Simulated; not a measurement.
# Infrared lines of Al₂O₃

Corundum (Al₂O₃, space group R3̄c, No. 167), with a = 4.758 Å and c = 12.992 Å. The modes were computed with r²SCAN by linear response, at the computed lattice constants. Each line is drawn with a width of 6 cm⁻¹, chosen for the plot; the lines are those of transverse modes, and the longitudinal ones of polar modes lie higher.

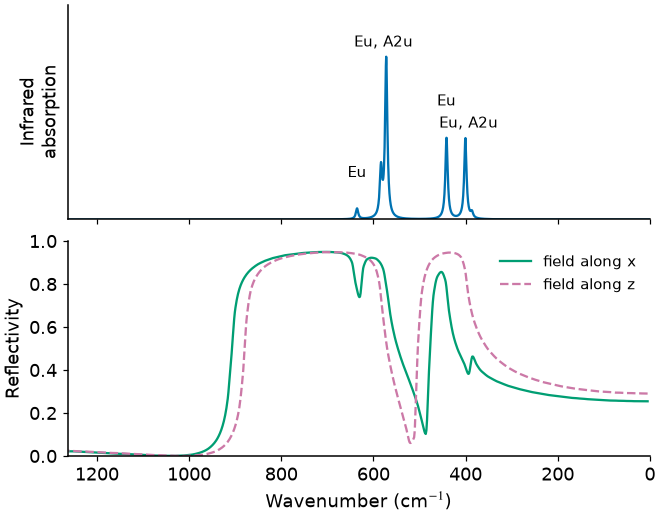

The primitive cell has ten atoms, so there are 27 optical modes at the zone centre; they fall on 18 frequencies. The strongest infrared line is the Eu one at 572.3 cm⁻¹. With the field along x more than 80 % of the light is reflected from about 445 to 465 cm⁻¹, from about 575 to 625 cm⁻¹ and from about 640 to 885 cm⁻¹: reststrahlen bands. The reflectivity treats each mode as an oscillator whose damping is assumed to be 2 % of its frequency.

Cost of the run (DFPT phonons, r2SCAN, Al2O3, 10 atoms, k-mesh 6×6×6, cutoff 500 eV): 11 min of wall time on 4 threads of Intel Xeon at 2.50GHz (Skylake/Cascade Lake), shared host.
